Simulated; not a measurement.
# Quasiparticle gap of Sr2GaSbO6 (I4/m), part 2 of 2

Aim: the quasiparticle gap of Sr2GaSbO6 (I4/m), starting from HSE06.

HSE06, then G0W0 on it, plane waves, PAW. Known limits of the many-body steps: finite bands, screening cutoff and k mesh; no spin-orbit coupling in G0W0; d shells not analysed.

So far. Step 2 (The starting point: HSE06): Over mesh and listed points the gap is 2.824 eV, from k = (0.000, 0.000, 0.167) to k = Γ. The least direct gap found is 2.827 eV, at k = Γ. On the 4×4×4 mesh alone the same run gives 2.826 eV, so that mesh misses an edge of HSE06: 2.826 − 2.824 = +0.002 eV.

In doubt: masses and optical values from hybrid runs of this build are listed as unsure (step 3), which bears on the screening that GW takes from such a start.

## Step 3: G0W0 on the 4×4×4 mesh

G0W0 replaces the xc potential by a self-energy built once from the orbitals of the start. Levels are corrected in the window of bands that the input names, at points of the mesh.

This step: G0W0 on HSE06, plane waves, PAW; PAW set soft_1.

Contents of input.yaml:

```yaml
crystal:
  lattice:
    - [-2.797294, 2.797294, 4.052986]
    - [2.797294, -2.797294, 4.052986]
    - [2.797294, 2.797294, -4.052986]
  atoms:
    - { symbol: Sr, position: [0.75, 0.25, 0.5] }
    - { symbol: Sr, position: [0.25, 0.75, 0.5] }
    - { symbol: Ga, position: [0.0, 0.0, 0.0] }
    - { symbol: Sb, position: [0.5, 0.5, 0.0] }
    - { symbol: O, position: [0.791948, 0.708613, 0.500561] }
    - { symbol: O, position: [0.291387, 0.791948, 0.083335] }
    - { symbol: O, position: [0.708613, 0.208052, 0.916665] }
    - { symbol: O, position: [0.208052, 0.291387, 0.499439] }
    - { symbol: O, position: [0.747908, 0.747908, 0.0] }
    - { symbol: O, position: [0.252092, 0.252092, 0.0] }
kpoints:
  mp_grid: { grid: [4, 4, 4] }
hamiltonian:
  xc: hse06
  pseudopotentials: { kind: paw, paw: { folder: soft_1 } }
scf:
  occupations: { method: fixed }
gw:
  n_empty_bands: 270
  ecut_chi: 96
  qp_bands: [v3, c3]
  qp_kpoints: band_edges
  screening: { model: contour_deformation }
```

Started as:

```sh
$ dft run input.yaml --threads 2 --pin off --max-ram 92160MiB --backend cuda --events-out ev --progress --plain --runs-dir out --devices 1 --max-vram 13GiB
```

Numbers of over 12 decimals in the logs are rounded to 6 here.

The log of the run:

```text
GPUs: using 1 of 1 available (devices: 1).
[...]
GPU FFT provider: cuFFT
GPU libraries: cuBLAS 13.8.2, cuFFT 12.4.0, cuSOLVER 12.3.4
Crystal: 10 atoms, lattice volume = 126.856 Å³
Basis set: ecut = 420 eV, 2469 PW (Γ)
Bands: 52, of which v1, the nominal top of the filled ones, is band 42 counted from 1 (41 counted from 0)
Symmetry: 8 space group operations
[...]
k-points: 14 of 64
[...]
GPU buffer pool allocated for 64000 grid points (all kernels)
[...]
SCF iter   1: F=—  HF=-20769.687547 eV  |F-HF|=—  |Δ(HF+E_count)|=         —  Δρ=7.28e-2  dr2=6.37e0  ethr=1.00e-1  ⟨swp⟩=7.6  Hψ=2478  notcnv=0
[...]
SCF iter   6: F=-20767.685005 eV  HF=-20767.684867 eV  |F-HF|=1.39e-4  |Δ(HF+E_count)|=   3.84e-3  Δρ=4.71e-4  dr2=1.41e-4  ethr=1.69e-7  ⟨swp⟩=4.7  Hψ=4089  notcnv=0
SCF 1 stopped early in 6 iterations: F = -20767.685005 eV  dr2 = 1.41e-4
[...]
GPU FFT provider: cuFFT
GPU libraries: cuBLAS 13.8.2, cuFFT 12.4.0, cuSOLVER 12.3.4
[...]
GPU buffer pool allocated for 64000 grid points (all kernels)
[...]
Frozen-core exchange: fock
SCF iter   1: F=—  HF=-20776.594846 eV  |F-HF|=—  |Δ(HF+E_count)|=         —  Δρ=1.14e-2  dr2=1.12e-1  ethr=1.68e-6  ⟨swp⟩=8.0  Hψ=4026  notcnv=0
[...]
SCF iter   7: F=-20776.590915 eV  HF=-20776.590923 eV  |F-HF|=8.38e-6  |Δ(HF+E_count)|=   5.79e-5  Δρ=8.72e-5  dr2=2.68e-5  ethr=2.63e-7  ⟨swp⟩=3.0  Hψ=1681  notcnv=0
SCF 2 stopped early in 7 iterations: F = -20776.590915 eV  dr2 = 2.68e-5
hybrid outer 1: dexx = +4.162e-2 eV, tail = 1.67e-4 eV
GPU FFT provider: cuFFT
GPU libraries: cuBLAS 13.8.2, cuFFT 12.4.0, cuSOLVER 12.3.4
GPU buffer pool allocated for 64000 grid points (all kernels)
[...]
Frozen-core exchange: fock
SCF iter   1: F=—  HF=-20776.590237 eV  |F-HF|=—  |Δ(HF+E_count)|=         —  Δρ=5.49e-5  dr2=2.54e-6  ethr=9.94e-7  ⟨swp⟩=3.4  Hψ=1719  notcnv=0
[...]
SCF iter   3: F=-20776.590242 eV  HF=-20776.590242 eV  |F-HF|=2.55e-8  |Δ(HF+E_count)|=   2.60e-7  Δρ=1.29e-5  dr2=6.99e-8  ethr=6.13e-11  ⟨swp⟩=3.0  Hψ=3580  notcnv=0
SCF 3 converged in 3 iterations: F = -20776.590242 eV  dr2 = 6.99e-8
[...]
NSCF: frozen V_eff on 14 k-points
Exchange-term sweep: 0 of 14 (spin, k) points
Exchange-term sweep: 1 of 14 (spin, k) points
Exchange-term sweep: 2 of 14 (spin, k) points
Exchange-term sweep: 3 of 14 (spin, k) points
Exchange-term sweep: 4 of 14 (spin, k) points
Exchange-term sweep: 5 of 14 (spin, k) points
Exchange-term sweep: 6 of 14 (spin, k) points
Exchange-term sweep: 7 of 14 (spin, k) points
Exchange-term sweep: 8 of 14 (spin, k) points
Exchange-term sweep: 9 of 14 (spin, k) points
Exchange-term sweep: 10 of 14 (spin, k) points
Exchange-term sweep: 11 of 14 (spin, k) points
Exchange-term sweep: 12 of 14 (spin, k) points
Exchange-term sweep: 13 of 14 (spin, k) points
Exchange-term sweep: 14 of 14 (spin, k) points
G₀W₀ screening: q 1/14
[... further progress lines ...]
[...]
Free energy (F): -20776.590242 eV
Frozen-core exchange: fock
[...]
Internal energy: -20776.590242 eV  (E = F + TS)
E sigma→0 (E₀):  -20776.590242 eV
Fermi energy:    8.104982 eV
[...]
--- Band table (eV; the first three rows and the last of 14) ---
  k-point 0: bands = [... 38 lower, 7.5565, 7.5565, 8.1035, 8.1035, 10.9309, 15.4102, 15.6660, 15.8061, ... 1 higher]
  k-point 1: bands = [... 38 lower, 7.4135, 7.4682, 7.5404, 8.1050, 12.5054, 16.2637, 16.5376, 16.5595, ... 1 higher]
  k-point 2: bands = [... 38 lower, 7.0214, 7.0364, 7.4294, 8.0924, 14.4371, 17.2376, 17.4709, 17.6184, ... 1 higher]
  k-point 13: bands = [... 38 lower, 7.2975, 7.2975, 7.3250, 8.1048, 14.6252, 16.8768, 17.0040, 17.5596, ... 1 higher]
  guard bands above this table: 5 of the run's 52 bands. The solve was not asked for them (output.publish_guard_bands: true or output.eigenvalues: true publishes all)
--- G₀W₀: contour deformation, 6 samples at zero and on the imaginary axis and 3 off it, 64 q-points, 270 empty bands' worth ---
  eigenvalues of the whole cell's RPA ε∞ on this k-mesh (on a slab, of 1 + 4πα/V) = 3.4670, 3.4670, 3.4999; static W/v taken at q = 0 is 0.287529
  bands read: the sum over 312 bands ends inside a degenerate multiplet in 2 slots, whose members it reads at an even weight; the widest, k=0: bands 312 to 313 (counted from 1) at 1/2 each
  gw.qp_kpoints: band_edges: 14 of 14 stored k-points solved, in 1 pass; an edge of the gap read off the rows below is read off those points alone
    ik  band        ε_KS         Σx   Σc(E_QP)       V_xc       Z   E_QP_lin       E_QP  E_QP is
     0    40      7.5565   -26.0004     4.2959   -21.8171  0.7905     7.6691     7.6692  root
     0    41      8.1035   -26.3936     4.5110   -22.0038  0.7909     8.2245     8.2247  root
     0    42      8.1035   -26.3936     4.5110   -22.0038  0.7909     8.2245     8.2247  root
     0    43     10.9309   -14.9876    -2.8539   -18.7483  0.8431    11.8415    11.8377  root
     0    44     15.4102    -6.0720    -3.9375   -10.6490  0.8644    16.0524    16.0497  root
     0    45     15.6660    -8.7483    -4.0165   -13.5244  0.8543    16.4297    16.4257  root
     1    40      7.4682   -25.6724     4.4791   -21.2367  0.7889     7.5116     7.5116  root
     1    41      7.5404   -26.0955     4.4044   -21.7706  0.7892     7.6198     7.6199  root
     1    42      8.1050   -26.3925     4.5120   -22.0000  0.7908     8.2243     8.2245  root
     1    43     12.5054   -15.0175    -3.1716   -19.1979  0.8372    13.5204    13.5142  root
     1    44     16.2637    -7.2368    -3.9845   -11.9614  0.8567    17.0078    17.0038  root
     1    45     16.5376    -8.2452    -4.0682   -13.0828  0.8524    17.3114    17.3070  root
     2    40      7.0364   -25.3540     4.3879   -20.9909  0.7886     7.0612     7.0612  root
     2    41      7.4294   -26.8554     3.8246   -23.1379  0.7989     7.5364     7.5365  root
     2    42      8.0924   -26.3537     4.5079   -21.9609  0.7908     8.2075     8.2076  root
     2    43     14.4371   -15.7073    -3.5882   -20.4448  0.8230    15.5981    15.5864  root
     2    44     17.2376    -8.5438    -4.0372   -13.4432  0.8463    18.1058    18.0998  root
     2    45     17.4709    -8.5043    -4.2489   -13.5875  0.8476    18.3110    18.3051  root
     3    40      7.6327   -25.9132     4.3817   -21.6230  0.7893     7.7241     7.7243  root
     3    41      7.8430   -26.1589     4.4061   -21.8505  0.7913     7.9406     7.9407  root
     3    42      7.9207   -26.2405     4.4883   -21.8532  0.7906     8.0216     8.0217  root
     3    43     12.1377   -14.9451    -3.1032   -19.0356  0.8388    13.1305    13.1250  root
     3    44     15.8282   -10.2338    -4.0623   -15.1278  0.8434    16.6654    16.6598  root
     3    45     16.0397    -6.5010    -3.9795   -11.1799  0.8607    16.7427    16.7392  root
     4    40      7.3088   -25.8490     4.3533   -21.5573  0.7888     7.3704     7.3704  root
     4    41      7.4596   -25.9824     4.4229   -21.6244  0.7889     7.5244     7.5245  root
     4    42      7.9251   -26.2704     4.4613   -21.9109  0.7909     8.0269     8.0270  root
     4    43     14.0846   -15.1483    -3.5597   -19.8138  0.8275    15.2005    15.1904  root
     4    44     16.0032   -12.6435    -4.1023   -17.7319  0.8264    16.9975    16.9892  root
     4    45     17.2553    -7.8489    -4.0841   -12.7716  0.8503    18.0997    18.0940  root
     5    40      7.3190   -25.8263     4.3698   -21.5132  0.7892     7.3755     7.3756  root
     5    41      7.4145   -25.8980     4.4062   -21.5544  0.7888     7.4770     7.4770  root
     5    42      7.9183   -26.2686     4.4645   -21.9051  0.7908     8.0192     8.0193  root
     5    43     14.0984   -15.1987    -3.5562   -19.8630  0.8273    15.2167    15.2064  root
     5    44     15.9508   -12.4676    -4.1067   -17.5493  0.8278    16.9345    16.9258  root
     5    45     17.2165    -8.0158    -4.0789   -12.9400  0.8495    18.0675    18.0617  root
     6    40      7.5831   -26.0744     4.3418   -21.8192  0.7907     7.6697     7.6698  root
     6    41      7.6302   -25.9960     4.3337   -21.7521  0.7914     7.7199     7.7200  root
     6    42      7.7540   -26.1321     4.3628   -21.8722  0.7911     7.8568     7.8570  root
     6    43     13.8531   -14.7830    -3.5716   -19.4373  0.8300    14.9456    14.9358  root
[...]
12    40      7.2161   -25.8331     4.2098   -21.6914  0.7910     7.2842     7.2843  root
    12    41      7.6504   -25.9113     4.5164   -21.4547  0.7893     7.7101     7.7102  root
    12    42      7.6766   -26.1129     4.4601   -21.7361  0.7885     7.7598     7.7599  root
    12    43     14.8177   -15.8315    -3.7099   -20.7311  0.8177    16.0197    16.0075  root
    12    44     16.2896   -13.1006    -4.1700   -18.3045  0.8208    17.3329    17.3235  root
    12    45     17.3740    -7.9968    -4.0553   -12.9313  0.8482    18.2595    18.2532  root
    13    40      7.2975   -25.7133     4.4301   -21.3548  0.7869     7.3690     7.3690  root
    13    41      7.3250   -26.9852     3.6595   -23.4384  0.8013     7.4376     7.4377  root
    13    42      8.1048   -26.5058     4.4474   -22.1880  0.7904     8.2344     8.2346  root
    13    43     14.6252   -15.8979    -3.6204   -20.6959  0.8185    15.8128    15.8029  root
    13    44     16.8768    -7.9249    -3.9100   -12.6945  0.8501    17.7422    17.7365  root
    13    45     17.0040    -8.3460    -3.9889   -13.1539  0.8496    17.8282    17.8230  root
```

Run time: 71 s. Hardware: 1 × NVIDIA H100 80GB HBM3 (shared by 6 runs) with 2 threads of AMD EPYC 7R13 (Zen 3), shared host; peak memory 2 GiB.

Numbers from this step:

| Property | Result |
| --- | --- |
| bands summed | 312 |
| RPA ε∞ on this mesh (eigenvalues) | 3.467, 3.467, 3.500 |
| plane waves in the screening matrix | 275 |
| q-points in the mesh | 64 |
| G0W0 gap over the corrected points | 3.603 eV |
| k of the valence top | -0.5, -0.5, -0.5 |
| k of the conduction bottom | 0, 0, 0 |
| starting gap on the mesh | 2.826 eV |
| Z at the valence top | 0.7904 |
| Z at the conduction bottom | 0.8431 |
| least direct G0W0 gap over the corrected points | 3.613 eV |

Over all 14 irreducible mesh points the G0W0 gap is 3.603 eV, from k = (-0.500, -0.500, -0.500) to k = Γ. The HSE06 gap of this run on the mesh is 2.826 eV. The two states that bound the G0W0 gap lie that far apart at the start, so the correction of the gap is 3.603 − 2.826 = +0.777 eV.

Labels follow the order of the start: v1 is the top filled band, c1 the lowest empty one; levels that stay degenerate share a row, the window can cut a multiplet, doubted levels are not marked in this list, bands outside the window were not corrected, and the list may be a part of the corrected levels. The levels before and after the correction (eV, zero at the valence-band top of each column):

|  | conduction bottom | valence top |
| --- | --- | --- |
| HSE06 | 2.83 | 0.00 |
| G0W0 | 3.60 | 0.00 |

|  | level | occupation | energy (eV) |
| --- | --- | --- | --- |
| HSE06 | Γ v3 | 2 | -0.548 |
| HSE06 | Γ v2-v1 | 2 | -0.001 |
| HSE06 | Γ c1 | 0 | 2.826 |
| HSE06 | Γ c2 | 0 | 7.305 |
| HSE06 | Γ c3 | 0 | 7.561 |
| HSE06 | (-0.5 -0.5 -0.5) v3 | 2 | -0.808 |
| HSE06 | (-0.5 -0.5 -0.5) v2 | 2 | -0.780 |
| HSE06 | (-0.5 -0.5 -0.5) v1 | 2 | 0.000 |
| HSE06 | (-0.5 -0.5 -0.5) c1 | 0 | 6.520 |
| HSE06 | (-0.5 -0.5 -0.5) c2 | 0 | 8.772 |
| HSE06 | (-0.5 -0.5 -0.5) c3 | 0 | 8.899 |
| G0W0 | Γ v3 | 2 | -0.565 |
| G0W0 | Γ v2-v1 | 2 | -0.010 |
| G0W0 | Γ c1 | 0 | 3.603 |
| G0W0 | Γ c2 | 0 | 7.815 |
| G0W0 | Γ c3 | 0 | 8.191 |
| G0W0 | (-0.5 -0.5 -0.5) v3 | 2 | -0.866 |
| G0W0 | (-0.5 -0.5 -0.5) v2 | 2 | -0.797 |
| G0W0 | (-0.5 -0.5 -0.5) v1 | 2 | 0.000 |
| G0W0 | (-0.5 -0.5 -0.5) c1 | 0 | 7.568 |
| G0W0 | (-0.5 -0.5 -0.5) c2 | 0 | 9.502 |
| G0W0 | (-0.5 -0.5 -0.5) c3 | 0 | 9.588 |

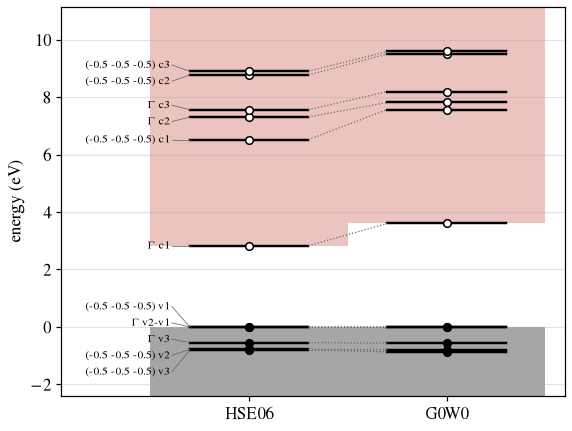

Levels before and after the correction. Shaded: valence and conduction bands. Filled marks are occupied levels, open marks empty ones.

The parts of the quasiparticle energy for the two states that bound the G0W0 gap, in eV on the run's own scale (QP = start + Σx + Σc − Vxc, with Σc at the quasiparticle energy):

| edge | k | band | start | Σx | Σc | Vxc | Z | QP |
| --- | --- | --- | --- | --- | --- | --- | --- | --- |
| valence top | (-0.500, -0.500, -0.500) | 42 | 8.105 | −26.506 | 4.447 | −22.188 | 0.790 | 8.235 |
| conduction bottom | Γ | 43 | 10.931 | −14.988 | −2.854 | −18.748 | 0.843 | 11.838 |

For a hybrid start, Vxc holds its share of exact exchange.

## Step 4: Side by side

Each gap is the least one over the points named; times are wall times on shared hosts, not benchmarks. A G0W0 time includes the run's own self-consistent start. Runs with listed points see these and the mesh alone, so an edge that moves elsewhere is missed.

| level | mesh | files, cutoff | bands summed, screening | points | gap (eV) | valence top | conduction bottom | least direct gap (eV) | time |
| --- | --- | --- | --- | --- | --- | --- | --- | --- | --- |
| HSE06 | 4×4×4 | soft_1 PAW, 420 eV | - | mesh and listed points | 2.824 | (0.000, 0.000, 0.167) | Γ | 2.827 | 43 s |
| G0W0@HSE06 | 4×4×4 | soft_1 PAW, 420 eV | 312, 96 eV | all 14 irreducible mesh points | 3.603 | (-0.500, -0.500, -0.500) | Γ | 3.613 | 71 s |

## Step 5: Results

```yaml
hse06_gap_over_mesh_and_listed_points: 2.824 eV, from k = (0.000, 0.000, 0.167) to k = Γ
g0w0_hse06_gap_over_all_14_irreducible_mesh_points: 3.603 eV, from k = (-0.500, -0.500, -0.500) to k = Γ
gw_settings: 4×4×4 mesh, 270 empty bands, screening to 96 eV, PAW set soft_1 files
known_limits: finite bands, screening cutoff and k mesh; no spin-orbit coupling in G0W0; d shells not analysed
```

Over all 14 irreducible mesh points the G0W0 gap is 3.603 eV, from k = (-0.500, -0.500, -0.500) to k = Γ. The HSE06 gap of this run on the mesh is 2.826 eV. The two states that bound the G0W0 gap lie that far apart at the start, so the correction of the gap is 3.603 − 2.826 = +0.777 eV. The valence state moves by 8.235 − 8.105 = +0.130 eV and the conduction state by 11.838 − 10.931 = +0.907 eV, on the run's own scale; how far single levels stand from their limit in bands is not shown. Over mesh and listed points, HSE06 puts the valence top at k = (0.000, 0.000, 0.167), where no G0W0 correction was computed. The G0W0 gap over the whole zone is therefore not known from this run; at its settings it can only be equal to or under the 3.603 eV found, and no correction is carried over from another point. For the start itself the gap is 2.824 eV over mesh and listed points and 2.826 eV on the mesh of the G0W0 run. No second run with other bands and screening cutoff is shown, so the distance to the basis limit is not known. On another start, G0W0@LDA runs of this series (4×4×4 mesh, soft_1 PAW; not shown as steps) give 2.804 eV with 137 bands and 48 eV, 2.703 eV with 312 bands and 96 eV and 2.712 eV with 624 bands and 160 eV. G0W0 on other starts in this series, not shown as steps and not all at these settings: 2.703 eV on LDA (4×4×4, soft_1 PAW, 312 bands, 96 eV) and 3.804 eV on PBE0 (4×4×4, soft_1 PAW, 312 bands, 96 eV). Two runs of this series at another level, not shown as steps, test spin-orbit coupling. LDA+SOC against LDA: 1.207 − 1.206 = +0.001 eV. Mesh, set of files and cutoff are the same, but the valence top lies at another k point, so this need not be the shift of one pair of states. The spin-orbit run sees mesh and listed points alone, so its gap is an upper bound: the coupling can move an edge off these points, and the change over the zone, its sign included where it is small, is not known. What spin-orbit coupling does to the G0W0 levels was not computed, so no sum with the G0W0 gap is formed. The G0W0 runs are scalar-relativistic. One-shot GW is known to converge slowly in bands for compounds with shallow d shells. The cell holds Ga; the filling of the d shell and its place against the gap were not analysed here. No pair of G0W0 runs that differ in the mesh alone is shown (4×4×4 is a supercell whose nearest images lie 22 Å apart), so the error from the mesh is not known here. G0W0 is shown with one set of atomic data (soft_1 PAW), so the error from the files is not known here.

[Paths, hosts, dates, memory and timing lines, banners, echoed tables and standing remarks are left out of the program output.]

[Logs are printed without paths, hosts, clocks, repeated set-up lines and the standing remarks that a program may print on its own settings, such as how far it seeks lower states.]

[Runs of the session that timed out or met a known fault of the program may be left out.]

[Cells called generated may have been cut or substituted from an entry of the Crystallography Open Database or the Materials Project.]

[Hosts, paths, dates, database ids (printed as entryN), source tags and the programs' standing remarks are cut or masked in the printed files.]

[Where an RPA ε∞ is given, it is that of the G0W0 mesh and is not shown converged in it. Names of k-points follow the symmetry that the program found, which can be lower than the space group named. Band edges on a path are those of the sampled points; other points can move an edge, and change direct to indirect where valleys lie close.]

[Hybrid gaps are those of their k-mesh and are not shown converged in it.]
